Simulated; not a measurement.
# Run report: H2, geometry relaxation

- system: H2
- method: RKS PBE0-D4/def2-TZVP

Figures and captions count atoms from 1; the log counts them from 0 in places.

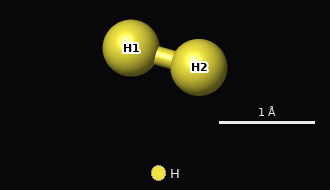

*The input geometry (ball-and-stick view, seen at an oblique angle; atoms are numbered from 1 in the order of the input).*

Bond lengths as drawn: H–H 0.75 Å.

The input
```yaml
crystal:
  periodic: [false, false, false]
  atoms:
    - {symbol: H, position_ang: [2.779831, 0.278816, -0.556429]}
    - {symbol: H, position_ang: [3.438000, 0.508817, -0.829999]}
basis:
  gaussian: {orbitals: def2-TZVP}
hamiltonian: {xc: pbe0, dispersion: d4}
relax: {f_tol: 0.005, max_steps: 200}
```

Launched with:
```bash
dft run in.yaml --threads 8 --pin off --events-out ev --progress --plain --max-ram 19148MiB
```

What the program printed
```
Functional definition: PBE0
  name "PBE0"
  cite "Adamo & Barone, J. Chem. Phys. 110, 6158 (1999) doi:10.1063/1.478522"
  cite "Perdew, Burke & Ernzerhof, Phys. Rev. Lett. 77, 3865 (1996) doi:10.1103/PhysRevLett.77.3865"
  parent pbe
  parameter a = 0.25
  parameter kappa = 0.804
  parameter beta = 0.06672455060314922
  exchange = (1 - a)*pbe_x(kappa = kappa, mu = beta*pi^2/3) + a*exact_x
  correlation = pbe_c(beta = beta)
88 factors; their error is unknown
mean field evaluation 1: about -31.7050 eV, gradient 5.0e0 eV
mean field evaluation 2: about -31.7887 eV, gradient 7.3e-1 eV
mean field evaluation 4: about -31.7885 eV, gradient 5.9e-2 eV
mean field evaluation 8: about -31.7885 eV, gradient 1.7e-5 eV
mean field -31.78850760 eV, -1.1682061071 hartree, gradient 1.7e-5 eV, S^2 0.000000; 0 other end points of the search recorded, 0 dependent functions left out
the calculation of the forces begins
reference -31.78852348 eV, -1.1682066907 hartree; 1, 1 occupied and 11, 11 virtual orbitals, 88 factors
relax step   1: F+E_penalty+E_count = -31.79011512 eV  Δ(F+E_penalty+E_count) = +0.000e0 eV  max|allowed force component| = 8.914e-2 eV/Å  Δτ_max = 0.0000 Å  (15 SCF iters, accepted)
these checks for a lower state are left out or cut short: starts, cluster_reference, orbital_swaps, neighbouring_geometries, increment
88 factors; their error is unknown
mean field evaluation 16: about -31.7887 eV, gradient 8.2e-6 eV
mean field -31.78865268 eV, -1.1682114388 hartree, gradient 8.2e-6 eV, S^2 0.000000; 0 other end points of the search recorded, 0 dependent functions left out
the calculation of the forces begins
reference -31.78866854 eV, -1.1682120218 hartree; 1, 1 occupied and 11, 11 virtual orbitals, 88 factors
relax step   2: F+E_penalty+E_count = -31.79025924 eV  Δ(F+E_penalty+E_count) = -1.441e-4 eV  max|allowed force component| = 1.851e-3 eV/Å  Δτ_max = 0.0014 Å  (18 SCF iters, accepted)
88 factors; their error is unknown
mean field -31.78865268 eV, -1.1682114388 hartree, gradient 8.1e-6 eV, S^2 0.000000; 1 other end points of the search recorded, 0 dependent functions left out
the calculation of the forces begins
reference -31.78866854 eV, -1.1682120218 hartree; 1, 1 occupied and 11, 11 virtual orbitals, 88 factors
Total energy: -31.79027510 eV, -1.1682710617 hartree
Atom 0 at     2.781051     0.279242    -0.556936 Å, force     0.001851     0.000647    -0.000769 eV/Å
Atom 1 at     3.436780     0.508391    -0.829492 Å, force    -0.001851    -0.000647     0.000769 eV/Å
Dipole moment:     0.000000     0.000000    -0.000000 e Å
```

Trajectory as extended XYZ (Å, eV, eV/Å), 2 frames, from step=1 to step=2
```
2
Properties=species:S:1:pos:R:3:forces:R:3 step=1 energy=-31.79012
H     2.7798    0.2788   -0.5564    0.0891   0.0312  -0.0371
H     3.4380    0.5088   -0.8300   -0.0891  -0.0312   0.0371
2
Properties=species:S:1:pos:R:3:forces:R:3 step=2 energy=-31.79026
H     2.7811    0.2792   -0.5569    0.0019   0.0006  -0.0008
H     3.4368    0.5084   -0.8295   -0.0019  -0.0006   0.0008
```

Key numbers

| quantity | value |
| --- | --- |
| outcome | converged |
| total energy | −31.7903 eV |
| mean-field energy | −31.7887 eV |
| dispersion energy | −0.0016 eV |
| SCF solution under orbital rotations | stable |
| largest force (length of the vector) at the end | 0.002 eV/Å |
| dipole moment | 0.00 D |
| hardware | 8 threads of Arm Neoverse V2, 23 GiB of memory available, shared host |
| peak memory | 0.61 GiB |

The PBE0-D4/def2-TZVP relaxation behind this (2 atoms in its input) needed 0.15 s (wall time) on 8 threads of Arm Neoverse V2. The machine was shared, so the time is rough. The program was a development build.
